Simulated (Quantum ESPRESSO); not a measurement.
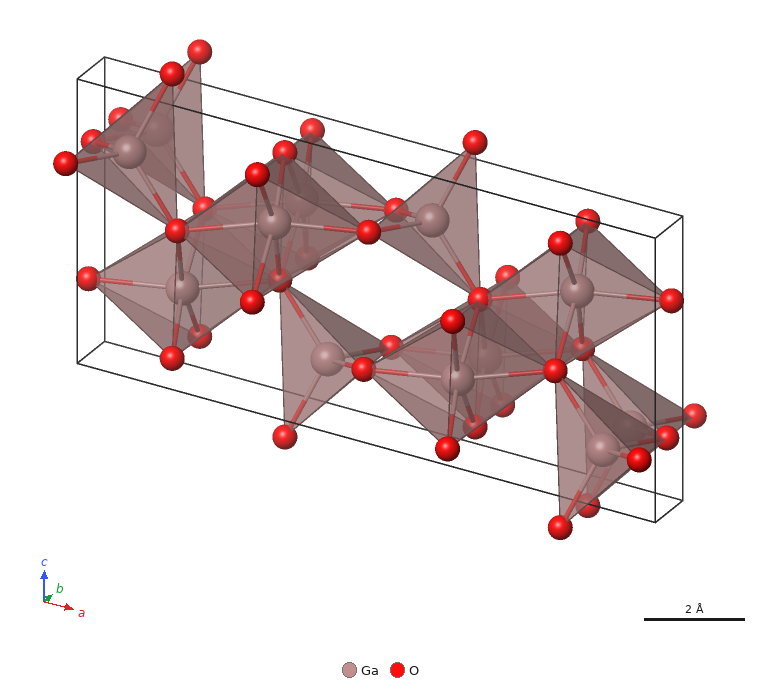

Figure 1. The structure as given in the input (polyhedral view of the cell 2 times as large as that of the calculation, set on its symmetry axes, seen slightly off an axis; polyhedra are completed across the faces of the cell).

# Run report: Ga2O3, band-structure run (part 1 of 3)

Ga2O3 (C2/m, 10 atoms in the cell), computed with Kohn-Sham DFT of a periodic cell, EV93, PseudoDojo 0.4.1 SR PBE standard, no spin polarisation (Quantum ESPRESSO 7.5).

The structure derives from an entry of the Crystallography Open Database.

Input file
```
&CONTROL
  calculation = 'scf'
  prefix = 'pwscf'
  outdir = './tmp'
  pseudo_dir = './pseudo'
  tprnfor = .true.
  tstress = .true.
  disk_io = 'low'
/
&SYSTEM
  ibrav = 0
  nat = 10
  ntyp = 2
  ecutwfc = 84
  nbnd = 57
  input_dft = 'ev93'
  occupations = 'smearing'
  smearing = 'fd'
  degauss = 0.00367493
/
&ELECTRONS
  conv_thr = 2d-09
  electron_maxstep = 120
  mixing_beta = 0.5
/
ATOMIC_SPECIES
Ga    69.7230 Ga.upf
O     15.9990 O.upf
CELL_PARAMETERS angstrom
   6.1070000000   -1.5185500000    0.0000000000
   6.1070000000    1.5185500000    0.0000000000
  -1.3859888959    0.0000000000    5.6300087380
ATOMIC_POSITIONS crystal
Ga     0.3413400000    0.3413400000    0.6859800000
Ga     0.6586600000    0.6586600000    0.3140200000
Ga     0.9095000000    0.9095000000    0.2054000000
Ga     0.0905000000    0.0905000000    0.7946000000
O      0.5041000000    0.5041000000    0.7434000000
O      0.4959000000    0.4959000000    0.2566000000
O      0.8267000000    0.8267000000    0.4368000000
O      0.1733000000    0.1733000000    0.5632000000
O      0.8355000000    0.8355000000    0.8902000000
O      0.1645000000    0.1645000000    0.1098000000
K_POINTS automatic
6 6 4 0 0 0
```

File bands.in
```
&CONTROL
  calculation = 'bands'
  prefix = 'pwscf'
  outdir = './tmp'
  pseudo_dir = './pseudo'
  disk_io = 'low'
  verbosity = 'high'
/
&SYSTEM
  ibrav = 0
  nat = 10
  ntyp = 2
  ecutwfc = 84
  nbnd = 57
  input_dft = 'ev93'
  occupations = 'smearing'
  smearing = 'fd'
  degauss = 0.00367493
/
&ELECTRONS
  conv_thr = 1d-08
  electron_maxstep = 120
  mixing_beta = 0.5
  diago_full_acc = .true.
/
ATOMIC_SPECIES
Ga    69.7230 Ga.upf
O     15.9990 O.upf
CELL_PARAMETERS angstrom
   6.1070000000   -1.5185500000    0.0000000000
   6.1070000000    1.5185500000    0.0000000000
  -1.3859888959    0.0000000000    5.6300087380
ATOMIC_POSITIONS crystal
Ga     0.3413400000    0.3413400000    0.6859800000
Ga     0.6586600000    0.6586600000    0.3140200000
Ga     0.9095000000    0.9095000000    0.2054000000
Ga     0.0905000000    0.0905000000    0.7946000000
O      0.5041000000    0.5041000000    0.7434000000
O      0.4959000000    0.4959000000    0.2566000000
O      0.8267000000    0.8267000000    0.4368000000
O      0.1733000000    0.1733000000    0.5632000000
O      0.8355000000    0.8355000000    0.8902000000
O      0.1645000000    0.1645000000    0.1098000000
K_POINTS crystal
60
 0.0000000000  0.5000000000  0.0000000000 1
 0.0000000000  0.4444444444  0.0000000000 1
 0.0000000000  0.3888888889  0.0000000000 1
 0.0000000000  0.3333333333  0.0000000000 1
 0.0000000000  0.2777777778  0.0000000000 1
 0.0000000000  0.2222222222  0.0000000000 1
 0.0000000000  0.1666666667  0.0000000000 1
 0.0000000000  0.1111111111  0.0000000000 1
 0.0000000000  0.0555555556  0.0000000000 1
 0.0000000000  0.0000000000  0.0000000000 1
 0.0000000000  0.0000000000 -0.1250000000 1
 0.0000000000  0.0000000000 -0.2500000000 1
 0.0000000000  0.0000000000 -0.3750000000 1
 0.0000000000  0.0000000000 -0.5000000000 1
 0.0000000000  0.5000000000 -0.5000000000 1
 0.0000000000  0.4545454545 -0.4545454545 1
 0.0000000000  0.4090909091 -0.4090909091 1
 0.0000000000  0.3636363636 -0.3636363636 1
 0.0000000000  0.3181818182 -0.3181818182 1
 0.0000000000  0.2727272727 -0.2727272727 1
 0.0000000000  0.2272727273 -0.2272727273 1
 0.0000000000  0.1818181818 -0.1818181818 1
 0.0000000000  0.1363636364 -0.1363636364 1
 0.0000000000  0.0909090909 -0.0909090909 1
 0.0000000000  0.0454545455 -0.0454545455 1
 0.0000000000  0.0000000000  0.0000000000 1
-0.0833333333 -0.0833333333  0.0833333333 1
-0.1666666667 -0.1666666667  0.1666666667 1
-0.2500000000 -0.2500000000  0.2500000000 1
-0.3333333333 -0.3333333333  0.3333333333 1
-0.4166666667 -0.4166666667  0.4166666667 1
-0.5000000000 -0.5000000000  0.5000000000 1
-0.5000000000  0.0000000000  0.5000000000 1
-0.4545454545  0.0000000000  0.4545454545 1
-0.4090909091  0.0000000000  0.4090909091 1
-0.3636363636  0.0000000000  0.3636363636 1
-0.3181818182  0.0000000000  0.3181818182 1
-0.2727272727  0.0000000000  0.2727272727 1
-0.2272727273  0.0000000000  0.2272727273 1
-0.1818181818  0.0000000000  0.1818181818 1
-0.1363636364  0.0000000000  0.1363636364 1
-0.0909090909  0.0000000000  0.0909090909 1
-0.0454545455  0.0000000000  0.0454545455 1
 0.0000000000  0.0000000000  0.0000000000 1
-0.1000000000 -0.1000000000  0.0000000000 1
-0.2000000000 -0.2000000000  0.0000000000 1
-0.3000000000 -0.3000000000  0.0000000000 1
-0.4000000000 -0.4000000000  0.0000000000 1
-0.5000000000 -0.5000000000  0.0000000000 1
-0.5000000000  0.0000000000  0.0000000000 1
-0.4500000000  0.0000000000  0.0000000000 1
-0.4000000000  0.0000000000  0.0000000000 1
-0.3500000000  0.0000000000  0.0000000000 1
-0.3000000000  0.0000000000  0.0000000000 1
-0.2500000000  0.0000000000  0.0000000000 1
-0.2000000000  0.0000000000  0.0000000000 1
-0.1500000000  0.0000000000  0.0000000000 1
-0.1000000000  0.0000000000  0.0000000000 1
-0.0500000000  0.0000000000  0.0000000000 1
 0.0000000000  0.0000000000  0.0000000000 1
```

Run as:
```bash
OMP_NUM_THREADS=1 pw.x -in pw.in > pw.out
OMP_NUM_THREADS=1 pw.x -in bands.in > bands.out
```

The program's output
```
This program is part of the open-source Quantum ESPRESSO suite
     for quantum simulation of materials; please cite
         "P. Giannozzi et al., J. Phys.:Condens. Matter 21 395502 (2009);
         "P. Giannozzi et al., J. Phys.:Condens. Matter 29 465901 (2017);
         "P. Giannozzi et al., J. Chem. Phys. 152 154105 (2020);
          URL
     in publications or presentations arising from this work. More details at

     IMPORTANT: XC functional enforced from input :
     Exchange-correlation= EV93
                           (   1   4  25   0   0   0   0)
     Any further DFT definition will be discarded
     Please, verify this is what you really want

     Message from routine setup:
     using ibrav=0 with symmetry is DISCOURAGED, use correct ibrav instead

     G-vector sticks info
     --------------------
     sticks:   dense  smooth     PW     G-vecs:    dense   smooth      PW
     Sum        1767    1767    545                73341    73341   12377

     Using Slab Decomposition

     bravais-lattice index     =            0
     lattice parameter (alat)  =      11.8920  a.u.
     unit-cell volume          =     704.6812 (a.u.)^3
     number of atoms/cell      =           10
     number of atomic types    =            2
     number of electrons       =        88.00
     number of Kohn-Sham states=           57
     kinetic-energy cutoff     =      84.0000  Ry
     charge density cutoff     =     336.0000  Ry
     scf convergence threshold =      2.0E-09
     mixing beta               =       0.5000
     number of iterations used =            8  plain     mixing
     Exchange-correlation= EV93
                           (   1   4  25   0   0   0   0)

     celldm(1)=  11.891986  celldm(2)=   0.000000  celldm(3)=   0.000000
     celldm(4)=   0.000000  celldm(5)=   0.000000  celldm(6)=   0.000000

     crystal axes: (cart. coord. in units of alat)
               a(1) = (   0.970448  -0.241309   0.000000 )
               a(2) = (   0.970448   0.241309   0.000000 )
               a(3) = (  -0.220244   0.000000   0.894651 )

     reciprocal axes: (cart. coord. in units 2 pi/alat)
               b(1) = (  0.515226 -2.072032  0.126838 )
               b(2) = (  0.515226  2.072032  0.126838 )
               b(3) = ( -0.000000  0.000000  1.117755 )

     PseudoPot. # 1 for Ga read from file:
     Ga.upf
     Pseudo is Norm-conserving + core correction, Zval = 13.0
     Generated using ONCVPSP code by D. R. Hamann
     Using radial grid of 1902 points,  6 beta functions with:
                l(1) =   0
                l(2) =   0
                l(3) =   1
                l(4) =   1
                l(5) =   2
                l(6) =   2

     PseudoPot. # 2 for O  read from file:
     O.upf
     Pseudo is Norm-conserving + core correction, Zval =  6.0
     Generated using ONCVPSP code by D. R. Hamann
     Using radial grid of  936 points,  5 beta functions with:
                l(1) =   0
                l(2) =   0
                l(3) =   1
                l(4) =   1
                l(5) =   2

     atomic species   valence    mass     pseudopotential
     Ga               13.00    69.72300     Ga( 1.00)
     O                 6.00    15.99900     O ( 1.00)

      4 Sym. Ops., with inversion, found

   Cartesian axes

     site n.     atom                  positions (alat units)
         1        Ga     tau(   1) = (   0.5114226  -0.0000000   0.6137126  )
         2        Ga     tau(   2) = (   1.2092299   0.0000000   0.2809382  )
         3        Ga     tau(   3) = (   1.7200074   0.0000000   0.1837613  )
         4        Ga     tau(   4) = (   0.0006452   0.0000000   0.7108895  )
         5        O      tau(   5) = (   0.8146765  -0.0000000   0.6650834  )
         6        O      tau(   6) = (   0.9059760   0.0000000   0.2295674  )
         7        O      tau(   7) = (   1.5083366   0.0000000   0.3907835  )
         8        O      tau(   8) = (   0.2123159   0.0000000   0.5038673  )
         9        O      tau(   9) = (   1.4255579  -0.0000000   0.7964182  )
        10        O      tau(  10) = (   0.2950947   0.0000000   0.0982327  )

     number of k points=    47  Fermi-Dirac smearing, width (Ry)=  0.0037
                       cart. coord. in units 2pi/alat
        k(    1) = (   0.0000000   0.0000000   0.0000000), wk =   0.0138889
        k(    2) = (   0.0000000   0.0000000   0.2794386), wk =   0.0277778
        k(    3) = (   0.0000000   0.0000000  -0.5588773), wk =   0.0138889
        k(    4) = (   0.0858710   0.3453386   0.0211396), wk =   0.0555556
        k(    5) = (   0.0858710   0.3453386   0.3005782), wk =   0.0555556
        k(    6) = (   0.0858710   0.3453386  -0.5377377), wk =   0.0555556
        k(    7) = (   0.0858710   0.3453386  -0.2582990), wk =   0.0555556
        k(    8) = (   0.1717419   0.6906773   0.0422792), wk =   0.0555556
        k(    9) = (   0.1717419   0.6906773   0.3217179), wk =   0.0555556
        k(   10) = (   0.1717419   0.6906773  -0.5165980), wk =   0.0555556
        k(   11) = (   0.1717419   0.6906773  -0.2371594), wk =   0.0555556
        k(   12) = (  -0.2576129  -1.0360159  -0.0634188), wk =   0.0277778
        k(   13) = (  -0.2576129  -1.0360159   0.2160198), wk =   0.0555556
        k(   14) = (  -0.2576129  -1.0360159  -0.6222961), wk =   0.0277778
        k(   15) = (   0.1717419   0.0000000   0.0422792), wk =   0.0277778
        k(   16) = (   0.1717419   0.0000000   0.3217179), wk =   0.0277778
        k(   17) = (   0.1717419   0.0000000  -0.5165980), wk =   0.0277778
        k(   18) = (   0.1717419   0.0000000  -0.2371594), wk =   0.0277778
        k(   19) = (   0.2576129   0.3453386   0.0634188), wk =   0.0555556
        k(   20) = (   0.2576129   0.3453386   0.3428575), wk =   0.0555556
        k(   21) = (   0.2576129   0.3453386  -0.4954584), wk =   0.0555556
        k(   22) = (   0.2576129   0.3453386  -0.2160198), wk =   0.0555556
        k(   23) = (  -0.1717419  -1.3813545  -0.0422792), wk =   0.0555556
        k(   24) = (  -0.1717419  -1.3813545   0.2371594), wk =   0.0555556
        k(   25) = (  -0.1717419  -1.3813545  -0.6011565), wk =   0.0555556
        k(   26) = (  -0.1717419  -1.3813545  -0.3217179), wk =   0.0555556
        k(   27) = (  -0.0858710  -1.0360159  -0.0211396), wk =   0.0555556
        k(   28) = (  -0.0858710  -1.0360159   0.2582990), wk =   0.0555556
        k(   29) = (  -0.0858710  -1.0360159  -0.5800169), wk =   0.0555556
        k(   30) = (  -0.0858710  -1.0360159  -0.3005782), wk =   0.0555556
        k(   31) = (   0.0000000  -0.6906773   0.0000000), wk =   0.0277778
        k(   32) = (   0.0000000  -0.6906773   0.2794386), wk =   0.0555556
        k(   33) = (   0.0000000  -0.6906773  -0.5588773), wk =   0.0277778
        k(   34) = (   0.3434839   0.0000000   0.0845584), wk =   0.0277778
        k(   35) = (   0.3434839   0.0000000   0.3639971), wk =   0.0277778
        k(   36) = (   0.3434839   0.0000000  -0.4743188), wk =   0.0277778
        k(   37) = (   0.3434839   0.0000000  -0.1948802), wk =   0.0277778
        k(   38) = (  -0.0858710  -1.7266932  -0.0211396), wk =   0.0555556
        k(   39) = (  -0.0858710  -1.7266932   0.2582990), wk =   0.0555556
        k(   40) = (  -0.0858710  -1.7266932  -0.5800169), wk =   0.0555556
        k(   41) = (  -0.0858710  -1.7266932  -0.3005782), wk =   0.0555556
        k(   42) = (  -0.0000000  -1.3813545  -0.0000000), wk =   0.0277778
        k(   43) = (  -0.0000000  -1.3813545   0.2794386), wk =   0.0555556
        k(   44) = (  -0.0000000  -1.3813545  -0.5588773), wk =   0.0277778
        k(   45) = (  -0.5152258   0.0000000  -0.1268377), wk =   0.0138889
        k(   46) = (  -0.5152258   0.0000000   0.1526010), wk =   0.0277778
        k(   47) = (  -0.5152258   0.0000000  -0.6857149), wk =   0.0138889

     Dense  grid:    73341 G-vectors     FFT dimensions: (  72,  72,  64)

     Initial potential from superposition of free atoms

     starting charge      87.9893, renormalised to      88.0000
     Starting wfcs are   60 randomized atomic wfcs

     Self-consistent Calculation

     iteration #  1     ecut=    84.00 Ry     beta= 0.50
     Davidson diagonalization with overlap
     ethr =  1.00E-02,  avg # of iterations =  3.6

     total energy              =    -816.68626001 Ry
     estimated scf accuracy    <       3.69969632 Ry

     iteration #  2     ecut=    84.00 Ry     beta= 0.50
     Davidson diagonalization with overlap
     ethr =  4.20E-03,  avg # of iterations =  2.0

     total energy              =    -817.71899216 Ry
     estimated scf accuracy    <       0.44324486 Ry

     iteration #  3     ecut=    84.00 Ry     beta= 0.50
     Davidson diagonalization with overlap
     ethr =  5.04E-04,  avg # of iterations =  2.7

     total energy              =    -817.80305945 Ry
     estimated scf accuracy    <       0.02760110 Ry

     iteration #  4     ecut=    84.00 Ry     beta= 0.50
     Davidson diagonalization with overlap
     ethr =  3.14E-05,  avg # of iterations =  7.8

     total energy              =    -817.80799544 Ry
     estimated scf accuracy    <       0.00698754 Ry

     iteration #  5     ecut=    84.00 Ry     beta= 0.50
     Davidson diagonalization with overlap
     ethr =  7.94E-06,  avg # of iterations =  3.7

     total energy              =    -817.80896862 Ry
     estimated scf accuracy    <       0.00070895 Ry

     iteration #  6     ecut=    84.00 Ry     beta= 0.50
     Davidson diagonalization with overlap
     ethr =  8.06E-07,  avg # of iterations =  4.6

     total energy              =    -817.80925019 Ry
     estimated scf accuracy    <       0.00006345 Ry

     iteration #  7     ecut=    84.00 Ry     beta= 0.50
     Davidson diagonalization with overlap
     ethr =  7.21E-08,  avg # of iterations =  2.0

     total energy              =    -817.80930703 Ry
     estimated scf accuracy    <       0.00002212 Ry

     iteration #  8     ecut=    84.00 Ry     beta= 0.50
     Davidson diagonalization with overlap
     ethr =  2.51E-08,  avg # of iterations =  2.0

     total energy              =    -817.80932102 Ry
     estimated scf accuracy    <       0.00000426 Ry

     iteration #  9     ecut=    84.00 Ry     beta= 0.50
     Davidson diagonalization with overlap
     ethr =  4.84E-09,  avg # of iterations =  2.0

     total energy              =    -817.80932276 Ry
     estimated scf accuracy    <       0.00000092 Ry

     iteration # 10     ecut=    84.00 Ry     beta= 0.50
     Davidson diagonalization with overlap
     ethr =  1.05E-09,  avg # of iterations =  2.0

     total energy              =    -817.80932335 Ry
     estimated scf accuracy    <       0.00000002 Ry

     iteration # 11     ecut=    84.00 Ry     beta= 0.50
     Davidson diagonalization with overlap
     ethr =  2.77E-11,  avg # of iterations =  3.1

     total energy              =    -817.80932349 Ry
     estimated scf accuracy    <       0.00000001 Ry

     iteration # 12     ecut=    84.00 Ry     beta= 0.50
     Davidson diagonalization with overlap
     ethr =  1.21E-11,  avg # of iterations =  2.0

     End of self-consistent calculation

          k = 0.0000 0.0000 0.0000 (  9163 PWs)   bands (ev):
```

The EV93 band structure behind this (10 atoms in its input) took 27 min of wall time on one thread of Arm Neoverse V1. The host was shared with other jobs.
